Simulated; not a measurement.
# C₃H₆FN: a spread of methods and bases

Aim: run C₃H₆FN under a spread of inputs, and see what each costs and gives.

Program: an electronic-structure code, Gaussian basis. Level of theory: the settings change from run to run. These are calculated values, not measurements.

**1. The relaxed structure**

The geometry comes from an earlier relaxation with PBE0-D4 in a triple-zeta def2 set; it is a stationary point, not always the lowest conformer.

SMILES `CC/N=C\F`, 11 atoms, charge 0, spin multiplicity 1.

Atoms are counted from 1 here; the program's logs count them from 0.

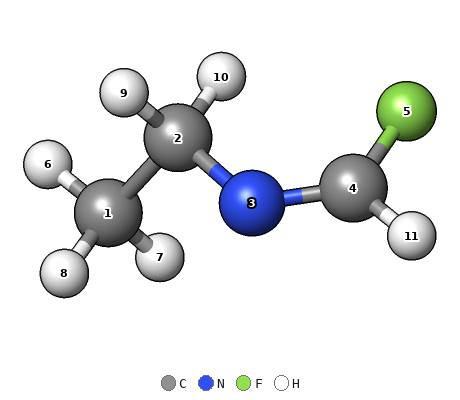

The geometry (carbon grey, nitrogen blue, fluorine green, hydrogen white); atoms are numbered from 1 in the order of the file.

**2. HSE06/cc-pVTZ-DK**

Options: multiplicity 3.

Input file in.yaml:

```yaml
crystal:
  periodic: [false, false, false]
  atoms:
    - {symbol: C, position_ang: [-0.998129, 0.618653, 0.982300]}
    - {symbol: C, position_ang: [0.375890, 0.246582, 0.456539]}
    - {symbol: N, position_ang: [0.305314, -1.002526, -0.272905]}
    - {symbol: C, position_ang: [0.694972, -1.097077, -1.444692]}
    - {symbol: F, position_ang: [1.229349, -0.094699, -2.173737]}
    - {symbol: H, position_ang: [-0.937954, 1.518573, 1.597940]}
    - {symbol: H, position_ang: [-1.689112, 0.813911, 0.159509]}
    - {symbol: H, position_ang: [-1.410528, -0.191313, 1.586362]}
    - {symbol: H, position_ang: [1.052538, 0.079798, 1.300546]}
    - {symbol: H, position_ang: [0.791458, 1.063020, -0.142492]}
    - {symbol: H, position_ang: [0.651404, -2.011920, -2.028670]}
basis:
  gaussian: {orbitals: cc-pVTZ-DK}
magnetization: {spin_polarized: true, initial_magnetization: 2}
hamiltonian: {xc: {name: HSE06}}
```

Started as:

```sh
$ dft run in.yaml --threads 4 --pin off --events-out ev --progress --plain --max-ram 10444MiB
```

The log of the run:

```text
Functional definition: HSE06
  name "HSE06"
  cite "Heyd, Scuseria & Ernzerhof, J. Chem. Phys. 118, 8207 (2003) doi:10.1063/1.1564060"
  cite "Krukau, Vydrov, Izmaylov & Scuseria, J. Chem. Phys. 125, 224106 (2006) doi:10.1063/1.2404663"
  cite "Heyd & Scuseria, J. Chem. Phys. 120, 7274 (2004) doi:10.1063/1.1668634"
  cite "Ernzerhof & Perdew, J. Chem. Phys. 109, 3313 (1998) doi:10.1063/1.476928"
  cite "Perdew, Burke & Ernzerhof, Phys. Rev. Lett. 77, 3865 (1996) doi:10.1103/PhysRevLett.77.3865"
  parent pbe
  parameter a = 0.25
  parameter omega = 0.11/bohr
  # The whole range is PBE's own exchange, as in plane waves. The composition of these papers is wPBEh.
  exchange = pbe_x - a*pbe_x_sr(omega) + a*exact_x_sr(omega)
  correlation = pbe_c
1206 factors; their error is unknown
107 factors; integrals over basis functions are off by at most 3.3e-7 eV
mean field evaluation 1: about -7401.1913 eV, gradient 4.0e1 eV
mean field evaluation 2: about -7397.2974 eV, gradient 4.7e1 eV
mean field evaluation 4: about -7408.4608 eV, gradient 4.4e0 eV
mean field evaluation 8: about -7408.5318 eV, gradient 1.9e-1 eV
mean field evaluation 16: about -7408.5446 eV, gradient 8.7e-3 eV
mean field evaluation 32: about -7408.5004 eV, gradient 2.5e0 eV
mean field -7408.53211410 eV, -272.2585335099 hartree, gradient 3.6e-6 eV, S^2 2.008065; 2 other end points of the search recorded, 0 dependent functions left out
reference -7408.53215090 eV, -272.2585348620 hartree; 21, 19 occupied and 213, 215 virtual orbitals, 1206 factors
Total energy: -7408.53215090 eV, -272.2585348620 hartree
Relativity: scalar
```

Run time: 4.9 s. Hardware: 4 threads of AMD EPYC 9R45, shared host; peak memory 0.97 GiB.

⟨S²⟩ 2.008.

**3. B97M-V/pcseg-2**

Options: atoms shaken by 0.03 Å, a point charge of 2.00 e beside it, the search for lower states set to full.

Input file in.yaml:

```yaml
crystal:
  periodic: [false, false, false]
  atoms:
    - {symbol: C, position_ang: [-1.051352, 0.574991, 0.970151]}
    - {symbol: C, position_ang: [0.384219, 0.243255, 0.481585]}
    - {symbol: N, position_ang: [0.351801, -1.014943, -0.240264]}
    - {symbol: C, position_ang: [0.710327, -1.139969, -1.412361]}
    - {symbol: F, position_ang: [1.199111, -0.092900, -2.176207]}
    - {symbol: H, position_ang: [-0.933122, 1.463768, 1.593251]}
    - {symbol: H, position_ang: [-1.695189, 0.834327, 0.148755]}
    - {symbol: H, position_ang: [-1.436593, -0.189977, 1.617999]}
    - {symbol: H, position_ang: [1.061022, 0.097321, 1.275984]}
    - {symbol: H, position_ang: [0.772462, 1.054795, -0.211280]}
    - {symbol: H, position_ang: [0.651277, -2.006888, -2.053944]}
basis:
  gaussian: {orbitals: pcseg-2, point_charges: [{charge: 2.00, position_ang: [3.796, -0.337, 0.079]}]}
hamiltonian: {xc: {name: B97M-V}}
scf: {lower_state_search: full}
```

Launched as before.

The log of the run, shortened:

```text
Functional definition: B97M-V
  name "B97M-V"
  cite "Mardirossian & Head-Gordon, J. Chem. Phys. 142, 074111 (2015) doi:10.1063/1.4907719"
  cite "Becke, J. Chem. Phys. 107, 8554 (1997) doi:10.1063/1.475007"
  cite "Vydrov & Van Voorhis, J. Chem. Phys. 133, 244103 (2010) doi:10.1063/1.3521275"
  # Of w^i u^j: cxij and so on, Table III.
[...]
  gx(w, u) = cx00 + cx01*u + cx02*u^2 + (cx10 + cx11*u)*w
  gss(w, u) = css00 + css02*u^2 + css10*w + (css32*w^3 + css42*w^4)*u^2
  gos(w, u) = cos00 + cos01*u + cos03*u^3 + cos10*w + cos32*w^3*u^2
[...]
      + integral(e_c_pw_mod_opposite_spin*gos(b97_w_opposite, b97_u_opposite)) + vv10(b, c)
1099 factors; their error is unknown
[...]
mean field -7417.57534005 eV, -272.5908659336 hartree, gradient 2.5e-5 eV, S^2 0.000000; 0 other end points of the search recorded, 0 dependent functions left out
reference -7417.57541166 eV, -272.5908685654 hartree; 20, 20 occupied and 214, 214 virtual orbitals, 1099 factors
Total energy: -7417.57541166 eV, -272.5908685654 hartree
```

Run time: 2.5 s. Hardware: 4 threads of AMD EPYC 9R45, shared host.

**4. r2SCAN50/6-31G**

Options: charge +1, multiplicity 2, atoms shaken by 0.15 Å, the search for lower states set to off.

Input file in.yaml:

```yaml
crystal:
  periodic: [false, false, false]
  atoms:
    - {symbol: C, position_ang: [-0.841142, 0.432615, 0.898030]}
    - {symbol: C, position_ang: [0.390716, 0.267622, 0.338770]}
    - {symbol: N, position_ang: [0.353599, -1.258389, -0.184765]}
    - {symbol: C, position_ang: [0.551681, -0.885063, -1.258198]}
    - {symbol: F, position_ang: [1.375168, -0.113304, -2.079579]}
    - {symbol: H, position_ang: [-1.037105, 1.489324, 1.541702]}
    - {symbol: H, position_ang: [-1.857960, 1.088529, 0.167459]}
    - {symbol: H, position_ang: [-1.606698, -0.302204, 1.859397]}
    - {symbol: H, position_ang: [1.041756, -0.008858, 1.109524]}
    - {symbol: H, position_ang: [0.804626, 0.921795, -0.251455]}
    - {symbol: H, position_ang: [0.575477, -1.772856, -1.993192]}
basis:
  gaussian: {orbitals: 6-31G}
total_charge: 1
magnetization: {spin_polarized: true, initial_magnetization: 1}
hamiltonian: {xc: {name: r2SCAN50}}
scf: {lower_state_search: off}
output: {forces: true}
```

Launched as before.

The log of the run, shortened:

```text
Functional definition: r2SCAN50
  name "r2SCAN50"
  cite "Bursch, Neugebauer, Ehlert & Grimme, J. Chem. Phys. 156, 134105 (2022) doi:10.1063/5.0086040"
  cite "Furness, Kaplan, Ning, Perdew & Sun, J. Phys. Chem. Lett. 11, 8208 (2020) doi:10.1021/acs.jpclett.0c02405"
  cite "Furness, Kaplan, Ning, Perdew & Sun, J. Phys. Chem. Lett. 11, 9248 (2020) doi:10.1021/acs.jpclett.0c03077"
  parent r2scan
[...]
780 factors; integrals over basis functions are off by at most 2.4e-4 eV
[...]
mean field -7389.00204526 eV, -271.5408167178 hartree, gradient 8.9e-6 eV, S^2 0.775261; 0 other end points of the search recorded, 0 dependent functions left out
[...]
reference -7389.00204907 eV, -271.5408168579 hartree; 20, 19 occupied and 37, 38 virtual orbitals, 780 factors
Total energy: -7389.00204907 eV, -271.5408168579 hartree
[...]
Atom 2 at     0.353599    -1.258389    -0.184765 Å, force    -1.537374    -0.486002     7.367437 eV/Å
Atom 3 at     0.551681    -0.885063    -1.258198 Å, force     4.337983    -4.428173   -13.711618 eV/Å
Atom 4 at     1.375168    -0.113304    -2.079579 Å, force    -0.779695     1.693695     1.705463 eV/Å
Atom 5 at    -1.037105     1.489324     1.541702 Å, force     1.236668    -1.889651    -1.305837 eV/Å
Atom 6 at    -1.857960     1.088529     0.167459 Å, force     2.931754    -2.334809     1.383171 eV/Å
Atom 7 at    -1.606698    -0.302204     1.859397 Å, force     3.471853     1.692487    -3.805167 eV/Å
Atom 8 at     1.041756    -0.008858     1.109524 Å, force     1.683017    -0.246815     1.430779 eV/Å
Atom 9 at     0.804626     0.921795    -0.251455 Å, force     1.720586     3.749470    -3.484212 eV/Å
Atom 10 at     0.575477    -1.772856    -1.993192 Å, force    -1.299579     0.468769     0.297556 eV/Å
Dipole moment:    -0.543737     0.395808     0.597827 e Å
Checks for a lower state left out: stability, starts, cluster_reference, orbital_swaps, neighbouring_geometries, increment
```

Run time: 0.8 s. Hardware: 4 threads of AMD EPYC 9R45, shared host.

Largest force 15.048 eV/Å, ⟨S²⟩ 0.775.

**5. SPW92/def2-SVP**

This run has charge -1, multiplicity 2, restricted open-shell orbitals, atoms shaken by 0.15 Å.

Input file in.yaml:

```yaml
crystal:
  periodic: [false, false, false]
  atoms:
    - {symbol: C, position_ang: [-0.882815, 0.657288, 1.196083]}
    - {symbol: C, position_ang: [0.333590, 0.170846, 0.314732]}
    - {symbol: N, position_ang: [0.215433, -0.916186, -0.212610]}
    - {symbol: C, position_ang: [0.492462, -1.222949, -1.485984]}
    - {symbol: F, position_ang: [1.152356, -0.144456, -2.255080]}
    - {symbol: H, position_ang: [-0.852344, 1.682701, 1.533006]}
    - {symbol: H, position_ang: [-1.734562, 0.863382, 0.133173]}
    - {symbol: H, position_ang: [-1.620670, -0.292889, 1.883336]}
    - {symbol: H, position_ang: [1.276492, -0.036697, 1.373730]}
    - {symbol: H, position_ang: [0.717369, 1.060017, -0.307069]}
    - {symbol: H, position_ang: [0.812577, -1.924540, -2.070580]}
basis:
  gaussian: {orbitals: def2-SVP}
total_charge: -1
magnetization: {spin_polarized: false, initial_magnetization: 1}
hamiltonian: {xc: {name: SPW92}}
output: {forces: true}
```

Same command.

The log of the run, shortened:

```text
Functional definition: SPW92
  name "SPW92"
  cite "Dirac, Proc. Camb. Phil. Soc. 26, 376 (1930) doi:10.1017/S0305004100016108"
  cite "Slater, Phys. Rev. 81, 385 (1951) doi:10.1103/PhysRev.81.385"
  cite "Perdew & Wang, Phys. Rev. B 45, 13244 (1992) doi:10.1103/PhysRevB.45.13244"
[...]
1142 factors; their error is unknown
[...]
mean field -7344.69256878 eV, -269.9124734911 hartree, gradient 1.9e-5 eV, S^2 0.750000; 4 other end points of the search recorded, 0 dependent functions left out
[...]
reference -7344.69260062 eV, -269.9124746614 hartree; 21, 20 occupied and 79, 80 virtual orbitals, 1142 factors
Total energy: -7344.69260062 eV, -269.9124746614 hartree
Atom 0 at    -0.882815     0.657288     1.196083 Å, force    -3.833048    -2.836641    -3.678217 eV/Å
Atom 1 at     0.333590     0.170846     0.314732 Å, force     1.354185     7.202192     6.760500 eV/Å
Atom 2 at     0.215433    -0.916186    -0.212610 Å, force    -1.058307    -9.489189    -6.828495 eV/Å
Atom 3 at     0.492462    -1.222949    -1.485984 Å, force    -1.707233     7.415062     4.104777 eV/Å
Atom 4 at     1.152356    -0.144456    -2.255080 Å, force    -0.421612     0.027887     0.385395 eV/Å
Atom 5 at    -0.852344     1.682701     1.533006 Å, force     0.312290     0.903553     1.225929 eV/Å
Atom 6 at    -1.734562     0.863382     0.133173 Å, force     1.651869    -0.625548     2.832386 eV/Å
Atom 7 at    -1.620670    -0.292889     1.883336 Å, force     2.557374     2.851715    -1.750244 eV/Å
Atom 8 at     1.276492    -0.036697     1.373730 Å, force    -0.557343     1.050911    -0.725627 eV/Å
Atom 9 at     0.717369     1.060017    -0.307069 Å, force    -0.151899    -0.268274     0.492168 eV/Å
Atom 10 at     0.812577    -1.924540    -2.070580 Å, force     1.853723    -6.231667    -2.818572 eV/Å
Dipole moment:    -0.143722     0.069675    -0.293767 e Å
```

Wall time 0.5 s (4 threads of AMD EPYC 9R45, shared host).

Largest force 11.739 eV/Å.

(Part 1 of 2 ends here.)
